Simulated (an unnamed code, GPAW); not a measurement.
**Li3SCl (model structure): what the settings do to the optical spectrum**

Settings are changed, step by step, from a base run on Li3SCl (model structure). The structure is a model built here, which may or may not match a known phase. It was built so: All Br replaced by Cl and O replaced by S in the Pm-3m structure of Li3BrO. The cell is first relaxed with the unnamed code.

Calculated with GPAW 26.7.0; DFT, PBE, plane-wave PAW (GPAW data sets), scalar-relativistic, RPA, optical limit.

### 1. The structure

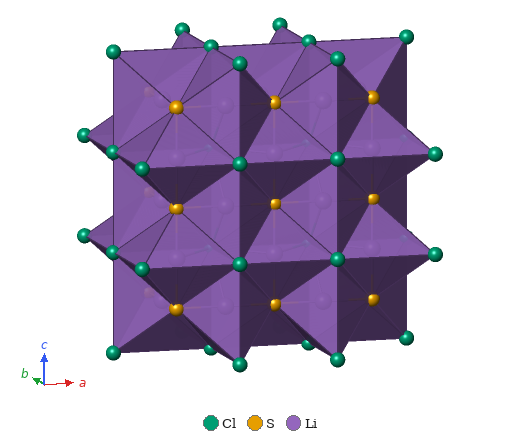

The cell as given, slightly off an axis (chlorine teal, sulfur orange, lithium purple). 2×1×2 cells are drawn. Some periodic images of atoms are drawn too.

As a file:

```cif
data_structure
_symmetry_space_group_name_H-M 'Pm-3m'
_symmetry_Int_Tables_number 221
_cell_length_a 4.1905
_cell_length_b 4.1905
_cell_length_c 4.1905
_cell_angle_alpha 90.000
_cell_angle_beta 90.000
_cell_angle_gamma 90.000
_cell_volume 73.59
loop_
_atom_site_label
_atom_site_type_symbol
_atom_site_symmetry_multiplicity
_atom_site_Wyckoff_symbol
_atom_site_fract_x
_atom_site_fract_y
_atom_site_fract_z
_atom_site_occupancy
Cl1 Cl 1 b 0.50000 0.50000 0.50000 1
S1 S 1 a 0.00000 0.00000 0.00000 1
Li1 Li 3 d 0.00000 0.00000 0.50000 1
```

### 2. Relaxation

Spectra hang on bond lengths, so the cell is first brought to its minimum.

This step: DFT, PBE, plane-wave PAW, default files, scalar-relativistic, relaxation (unnamed code).

File input.yaml:

```yaml
crystal:
  lattice:
    - [4.19048842, 0.0, 0.0]
    - [0.0, 4.19048842, 0.0]
    - [0.0, 0.0, 4.19048842]
  atoms:
    - { symbol: Cl, position: [0.5, 0.5, 0.5] }
    - { symbol: S, position: [0.0, 0.0, 0.0] }
    - { symbol: Li, position: [0.0, 0.0, 0.5] }
    - { symbol: Li, position: [0.0, 0.5, 0.0] }
    - { symbol: Li, position: [0.5, 0.0, 0.0] }
kpoints:
  mp_grid: { grid: [5, 5, 5] }
scf:
  occupations: { method: fermi_dirac, width: 0.05 }
hamiltonian:
  xc: pbe
output:
  forces: true
  stress: true
relax:
  f_tol: 0.02
  max_steps: 50
  cell: {}
```

The run is started by

```sh
$ dft run input.yaml --threads 1 --pin off --max-ram 4096MiB --backend cpu --events-out ev --progress --plain --runs-dir out
```

Numbers of over 12 decimals in the logs are rounded to 6 here.

Output:

```text
Engine: dft, aarch64-unknown-linux-gnu
Pseudopotentials: kind: paw
Pseudopotential: Cl, paw, valence charge 7, recommended cutoff 420 eV (normal), Cl.paw
Pseudopotential: S, paw, valence charge 6, recommended cutoff 420 eV (normal), S.paw
Pseudopotential: Li, paw, valence charge 3, recommended cutoff 420 eV (normal), Li.paw
Functional definition: PBE
  parameter kappa = 0.804
[...]
F+E_penalty+E_count = -2602.49232380 eV   max|allowed force component| = 3.800e-30 eV/Å   (the final SCF, on the basis selected at the relaxed cell)
  cell:  # Å, volume = 96.7965 Å³
    - [4.591485, 0, 0]
    - [0, 4.591485, 0]
    - [0, 0, 4.591485]
  atoms:
    - { symbol: Cl, position: [0.5, 0.500000, 0.500000] }
    - { symbol: S, position: [0, 0, 0] }
    - { symbol: Li, position: [0, 0, 0.500000] }
    - { symbol: Li, position: [0, 0.500000, 0] }
    - { symbol: Li, position: [0.5, 0, 0] }
[key lines of the parts left out:]
SCF converged after 5 iterations
Free energy (F): -2602.492324 eV
Fermi energy:    2.906117 eV
P = ⅓ Tr σ = 0.0021 GPa (0.021 kbar)
```

Run time: 7.4 s. Hardware: 1 thread of Arm Neoverse V1, shared host; peak memory 0.29 GiB.

Step by step:

```csv
step,energy less that of the first step (eV),largest force component (eV/Å),pressure (GPa),volume (Å³)
1,0.0000,0.0000,13.50,73.59
2,-0.5583,0.0000,5.85,83.17
3,-0.7571,0.0000,1.45,92.34
4,-0.7750,0.0000,0.25,95.80
5,-0.7756,0.0000,0.00,96.61
6*,-0.7782,0.0000,0.06,96.61
7,-0.7782,0.0000,0.00,96.80
8*,-0.7782,0.0000,0.00,96.80
```

Relaxation steps marked * repeat the geometry before them on a plane-wave basis chosen anew for their cell, so energy and pressure can jump there.

The run keeps the 48 symmetry operations that it works with, so distortions that break them were not tested.

```
conventional cell, symmetrised  before  after   change
                         a (Å)   4.190  4.591   +9.6 %
                         b (Å)   4.190  4.591   +9.6 %
                         c (Å)   4.190  4.591   +9.6 %
              volume (Å³/atom)   14.72  19.36  +31.5 %
```

The relaxed structure:

```xyz
5
Lattice="4.5915 0.0000 0.0000 0.0000 4.5915 0.0000 0.0000 0.0000 4.5915" Properties=species:S:1:pos:R:3 pbc="T T T"
Cl    2.2957    2.2957    2.2957
S     0.0000    0.0000    0.0000
Li    0.0000    0.0000    2.2957
Li    0.0000    2.2957    0.0000
Li    2.2957    0.0000    0.0000
```

The relaxation ends with a pressure of 0.00 GPa.

### 3. Ground state

First the ground state: is it a metal or has it a gap?

This step: DFT, PBE, plane-wave PAW (GPAW data sets), scalar-relativistic, ground state (GPAW 26.7.0).

File gs.py:

```python
from ase import Atoms
from ase.dft.bandgap import bandgap
from gpaw import GPAW, PW, FermiDirac

atoms = Atoms(['Cl', 'S', 'Li', 'Li', 'Li'],
              cell=[[4.59148519, 0.00000000, 0.00000000],
                    [0.00000000, 4.59148519, 0.00000000],
                    [0.00000000, 0.00000000, 4.59148519]],
              scaled_positions=[[0.50000000, 0.50000000, 0.50000000],
                                [0.00000000, 1.00000000, 0.00000000],
                                [0.00000000, 0.00000000, 0.50000000],
                                [0.00000000, 0.50000000, 1.00000000],
                                [0.50000000, 0.00000000, 1.00000000]],
              pbc=[True, True, True])
atoms.calc = GPAW(mode=PW(500), xc='PBE', kpts={'size': (5, 5, 5), 'gamma': True},
                  occupations=FermiDirac(0.05), maxiter=150, txt='gs.txt')
print('energy (eV)', atoms.get_potential_energy())
print('Fermi level (eV)', atoms.calc.get_fermi_level())
print('valence electrons', atoms.calc.get_number_of_electrons())
print('gap (eV)', bandgap(atoms.calc, output=None)[0])
print('direct gap (eV)', bandgap(atoms.calc, direct=True, output=None)[0])
atoms.calc.write('gs.gpw')
```

The run is started by

```sh
$ OMP_NUM_THREADS=1 python gs.py
```

Output:

```text
__  _  _
 | _ |_)|_||  |
 |__||  | ||/\| - 26.7.0

Versions:
  Python: 3.12.14
  ASE:    3.29.0
  Numpy:  2.5.5
  Scipy:  1.18.1
  Libxc:  7.0.0

Input parameters:
  mode=PW(ecut=500.0),
  kpts=MonkhorstPack(size=(5, 5, 5), gamma=True),
  maxiter=150,
  occupations=Occupations(name='fermi-dirac', width=0.05, fixmagmom=False),
  xc=XC(name='PBE')

Diagonalizing LCAO Hamiltonian
Converting LCAO to pw mode
[...]
|         12 |        10.312 |     0.000 |
|         13 |        10.312 |     0.000 |

Gap: 4.152 eV
Transition (v -> c):
  (s=0, k=7, n=7, [0.40, 0.40, 0.00]) -> (s=0, k=0, n=8, [0.00, 0.00, 0.00])
Direct/indirect transitions are different
Direct gap: 4.454 eV
Transition at: (s=0, k=0, n=7, [0.00, 0.00, 0.00])

--- standard output ---
energy (eV) -18.431205
Fermi level (eV) 1.640771
valence electrons 16.0
gap (eV) 4.151747
direct gap (eV) 4.454471
[key lines of the parts left out:]
Converged in 9 steps
Free energy:     -18.431205
dipole moment: (-19.962905, -19.962905, -19.962905)  # |e|*Ang
```

Read-outs, printed or worked out from the files:

```
energy                 : -18.43 eV
Fermi energy           : 1.641 eV
gap on the k-mesh      : 4.152 eV
direct gap on the mesh : 4.454 eV
electrons              : 16
```

There is a gap, 4.15 eV on this mesh (points off the mesh can give less), so no carriers' term is needed.

### 4. Bands for the response

The response needs many more empty bands than the density does.

This step: DFT, PBE, plane-wave PAW (GPAW data sets), scalar-relativistic, bands at fixed density (GPAW 26.7.0).

File nscf.py:

```python
from ase.dft.bandgap import bandgap
from gpaw import GPAW, FermiDirac

calc = GPAW('gs.gpw').fixed_density(kpts={'size': (6, 6, 6), 'gamma': True}, nbands=47, convergence={'bands': 41},
                                    occupations=FermiDirac(0.001), txt='nscf.txt')
print('gap (eV)', bandgap(calc, output=None)[0])
print('direct gap (eV)', bandgap(calc, direct=True, output=None)[0])
print('top band over the Fermi level (eV)', min(calc.get_eigenvalues(kpt=k)[40] for k in range(len(calc.get_ibz_k_points()))) - calc.get_fermi_level())
calc.write('full.gpw', mode='all')
```

The run is started by

```sh
$ OMP_NUM_THREADS=1 python nscf.py
```

Output:

```text
Diagonalizing LCAO Hamiltonian
Converting LCAO to pw mode
convergence criteria:
- Maximum integral of absolute [eigenst]ate change: 4e-08 eV^2 / valence electron
maximum number of iterations: 150

SCF iterations
|iter     |      energy | eigst |  dens |
|iter:   1||             | +3.56 |       |
|iter:   2||             | +2.28 |       |
|iter:   3||             | +1.31 |       |
[...]
|iter:  12||             | -6.47 |       |
|iter:  13||             | -7.20 |       |
|iter:  14||             | -7.71c|       |
SCF steps: 14
  __  _  _
 | _ |_)|_||  |
 |__||  | ||/\| - 26.7.0

Versions:
  Python: 3.12.14
  ASE:    3.29.0
  Numpy:  2.5.5
  Scipy:  1.18.1
  Libxc:  7.0.0

Input parameters:
  mode=PW(ecut=500.0),
  convergence={'bands': 41},
  gpts=array([24, 24, 24]),
  kpts=MonkhorstPack(size=(6, 6, 6), gamma=True),
  maxiter=150,
  nbands=47,
  occupations=Occupations(name='fermi-dirac', width=0.001, fixmagmom=False),
  parallel={},
  xc=XC(name='PBE')

--- standard output ---
gap (eV) 4.114535
direct gap (eV) 4.179642
top band over the Fermi level (eV) 22.779723
```

This step gave:

* gap on the k-mesh: 4.115 eV
* direct gap on the mesh: 4.180 eV

### 5. Dielectric function, RPA

Local fields let the induced charge screen the field inside the cell, which as a rule lowers ε, most along directions where the density is uneven.

This step: DFT, PBE, plane-wave PAW (GPAW data sets), scalar-relativistic, RPA, optical limit (GPAW 26.7.0).

File df.py:

```python
from gpaw.response.df import DielectricFunction

df = DielectricFunction('full.gpw', frequencies={'type': 'nonlinear', 'domega0': 0.03, 'omega2': 8},
                        ecut=30,
                        eta=0.2,
                        nbands=41,
                        txt='df.txt')
for direction in ['x']:
    df.get_dielectric_function(xc='RPA', direction=direction, filename=f'df_{direction}.csv')
```

The run is started by

```sh
$ OMP_NUM_THREADS=1 python df.py
```

Output:

```text
Using integrator: PointIntegrator
NonLinearFrequencyDescriptor(from 0.000 to 40.239 eV, 436 points)
Nonperiodic BCs:  [False False False]
Using integrator: PointIntegrator
NonLinearFrequencyDescriptor(from 0.000 to 40.239 eV, 436 points)
Nonperiodic BCs:  [False False False]

Calculating chi0 body with:
    Ground state adapter containing:
    Number of spins: 1
    Number of kpoints: 216
    Number of irreducible kpoints: 20
    Number of completely occupied states: 8
    Number of partially occupied states: 8

    Linear response parametrization:
    q_c: [0.0, 0.0, 0.0]
[...]
Calculating chi0 optical extensions with:
    Ground state adapter containing:
    Number of spins: 1
    Number of kpoints: 216
    Number of irreducible kpoints: 20
    Number of completely occupied states: 8
    Number of partially occupied states: 8

    Linear response parametrization:
    Number of frequency points: 436
    Planewave cutoff: 30.0
    Number of bands: 41
    Number of planewaves: 33
    Broadening (eta): 0.2
Integrating chi0 head and wings.

Symmetries of q_c:
    Direct symmetries (Uq -> q): 48
    Indirect symmetries (TUq -> q): 0
In total 48 allowed symmetries.

20 groups of equivalent kpoints. 90.740741% reduction.

Integral kind: spectral function wings
```

Numbers from this step:

```
electronic dielectric constant ε∞, mean over x, y and z (by symmetry where fewer were run) : 2.864
```

The Im ε, E ∥ x has structure finer than the step of the table below, so its rows give means over 1 eV, whole bins alone (the curve runs from 0 to 15.0 eV). Peaks (eV: height): 5.8: 3.55, 8.1: 3.35, 10.4: 2.07.

Sum at mesh points, not converged in k; values under the direct gap are tails of Lorentzian lines. The Im ε, E ∥ x by photon energy; means over each step:

```csv
photon energy (eV),"Im ε, E ∥ x"
1,0.0156
2,0.0377
3,0.0857
4,0.369
5,2.20
6,2.74
7,2.49
8,3.01
9,2.19
10,1.79
11,1.64
12,1.26
13,1.22
14,0.947
```

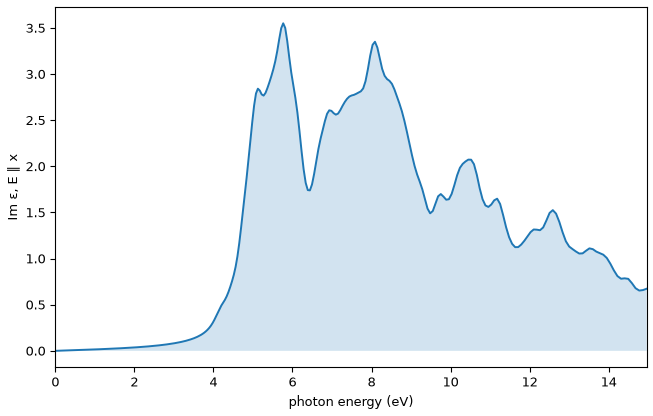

Im ε, E ∥ x against photon energy.

### 6. Local-field cutoff, 20 eV

Local fields come from the short-wavelength part of the response; the cutoff sets how many plane waves describe it.

Edit df.py of step 5 so:

```diff
@@ -3,3 +3,3 @@
 df = DielectricFunction('full.gpw', frequencies={'type': 'nonlinear', 'domega0': 0.03, 'omega2': 8},
-                        ecut=30,
+                        ecut=20,
                         eta=0.2,
```

The run is started by

```sh
$ OMP_NUM_THREADS=1 python df.py
```

Output:

```text
Using integrator: PointIntegrator
NonLinearFrequencyDescriptor(from 0.000 to 40.239 eV, 436 points)
Nonperiodic BCs:  [False False False]
Using integrator: PointIntegrator
NonLinearFrequencyDescriptor(from 0.000 to 40.239 eV, 436 points)
Nonperiodic BCs:  [False False False]

Calculating chi0 body with:
    Ground state adapter containing:
    Number of spins: 1
    Number of kpoints: 216
    Number of irreducible kpoints: 20
    Number of completely occupied states: 8
    Number of partially occupied states: 8

    Linear response parametrization:
    q_c: [0.0, 0.0, 0.0]
[...]
Calculating chi0 optical extensions with:
    Ground state adapter containing:
    Number of spins: 1
    Number of kpoints: 216
    Number of irreducible kpoints: 20
    Number of completely occupied states: 8
    Number of partially occupied states: 8

    Linear response parametrization:
    Number of frequency points: 436
    Planewave cutoff: 20.0
    Number of bands: 41
    Number of planewaves: 19
    Broadening (eta): 0.2
Integrating chi0 head and wings.

Symmetries of q_c:
    Direct symmetries (Uq -> q): 48
    Indirect symmetries (TUq -> q): 0
In total 48 allowed symmetries.

20 groups of equivalent kpoints. 90.740741% reduction.

Integral kind: spectral function wings
```

Read-outs, printed or worked out from the files:

```
electronic dielectric constant ε∞, mean over x, y and z (by symmetry where fewer were run) : 2.867
```

The local-field cutoff is low, so local fields may not be converged.

The Im ε has structure finer than the step of the table below, so its rows give means over 1 eV, whole bins alone (the curve runs from 0 to 15.0 eV). Peaks (eV: height): base run 5.8: 3.55, 8.1: 3.35, 10.4: 2.07; local-field cutoff, 20 eV 5.8: 3.54, 8.0: 3.22, 10.4: 2.21.

The runs together. Im ε against photon energy; means over each step:

```
photon energy (eV)  base run  local-field cutoff, 20 eV
                 1    0.0156                     0.0156
                 2    0.0377                     0.0377
                 3    0.0857                     0.0857
                 4     0.369                      0.369
                 5      2.20                       2.20
                 6      2.74                       2.72
                 7      2.49                       2.54
                 8      3.01                       2.92
                 9      2.19                       2.17
                10      1.79                       1.88
                11      1.64                       1.67
                12      1.26                       1.22
                13      1.22                       1.19
                14     0.947                      0.919
```

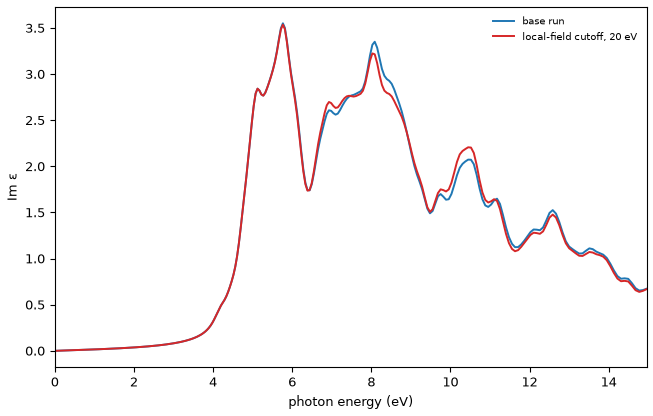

Im ε against photon energy.

ε∞ hardly moves (2.864 to 2.867).

### 7. Another setting tried

In this try the input is made faulty on purpose, to show what that does.

File df.py:

```python
from gpaw.response.df import DielectricFunction

df = DielectricFunction('full.gpw', frequencies={'type': 'nonlinear', 'domega0': 0.03, 'omega2': 8},
                        ecut=30,
                        eta=0.2,
                        nbands=9,
                        txt='df.txt')
for direction in ['x']:
    df.get_dielectric_function(xc='RPA', direction=direction, filename=f'df_{direction}.csv')
```

The run is started by

```sh
$ OMP_NUM_THREADS=1 python df.py
```

Output:

```text
Using integrator: PointIntegrator
NonLinearFrequencyDescriptor(from 0.000 to 19.326 eV, 323 points)
Nonperiodic BCs:  [False False False]
Using integrator: PointIntegrator
NonLinearFrequencyDescriptor(from 0.000 to 19.326 eV, 323 points)
Nonperiodic BCs:  [False False False]

Calculating chi0 body with:
    Ground state adapter containing:
    Number of spins: 1
    Number of kpoints: 216
    Number of irreducible kpoints: 20
    Number of completely occupied states: 8
    Number of partially occupied states: 8

    Linear response parametrization:
    q_c: [0.0, 0.0, 0.0]
    Number of frequency points: 323
    Planewave cutoff: 30.0
    Number of bands: 9
    Number of planewaves: 33
    Broadening (eta): 0.2

Integrating chi0 body.

Symmetries of q_c:
    Direct symmetries (Uq -> q): 48
    Indirect symmetries (TUq -> q): 0
In total 48 allowed symmetries.

20 groups of equivalent kpoints. 90.740741% reduction.

Integral kind: spectral function

Calculating chi0 optical extensions with:
    Ground state adapter containing:
    Number of spins: 1
    Number of kpoints: 216
    Number of irreducible kpoints: 20
    Number of completely occupied states: 8
    Number of partially occupied states: 8

    Linear response parametrization:
    Number of frequency points: 323
    Planewave cutoff: 30.0
    Number of bands: 9
    Number of planewaves: 33
    Broadening (eta): 0.2
Integrating chi0 head and wings.

Symmetries of q_c:
    Direct symmetries (Uq -> q): 48
    Indirect symmetries (TUq -> q): 0
In total 48 allowed symmetries.

20 groups of equivalent kpoints. 90.740741% reduction.

Integral kind: spectral function wings
```

The run finished. A setting was moved off its sound value on purpose, so it serves as a test and not as the result.

The fault put into the input: too few bands in the response.

The cure is to go back to the base run's input.

ε∞ goes from 2.86 to 1.79.

The Im ε has structure finer than the step of the table below, so its rows give means over 1 eV, whole bins alone (the curve runs from 0 to 15.0 eV). Peaks (eV: height): sound run 5.8: 3.55, 8.1: 3.35, 10.4: 2.07; this run 5.8: 4.11.

The runs together. Table of Im ε by photon energy; means over each step:

```
photon energy (eV)  sound run  this run
                 1     0.0156    0.0114
                 2     0.0377    0.0290
                 3     0.0857    0.0721
                 4      0.369     0.358
                 5       2.20      2.34
                 6       2.74      3.03
                 7       2.49     0.699
                 8       3.01     0.140
                 9       2.19    0.0441
                10       1.79    0.0236
                11       1.64    0.0147
                12       1.26    0.0100
                13       1.22   0.00723
                14      0.947   0.00560
```

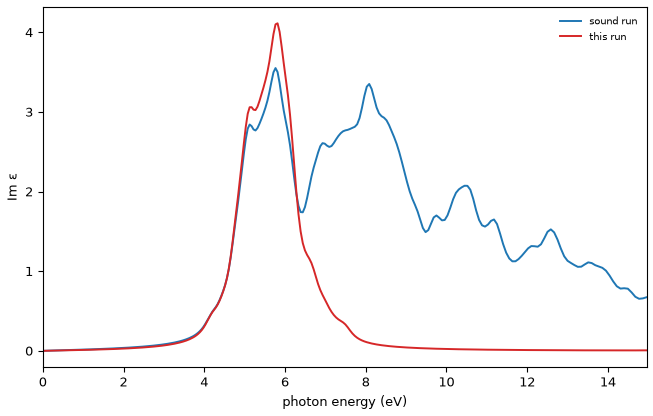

Im ε, plotted against photon energy.

(Continued in part 2 of 2.)

[Machine, clock and banner lines and Python warnings are left out of the logs.]

[Logs are printed without paths, hosts, clocks, repeated set-up lines and the standing remarks that a program may print on its own settings, such as how far it seeks lower states.]

[Hosts, paths, dates, database ids (printed as entryN), source tags and the programs' standing remarks are cut or masked in the printed files.]
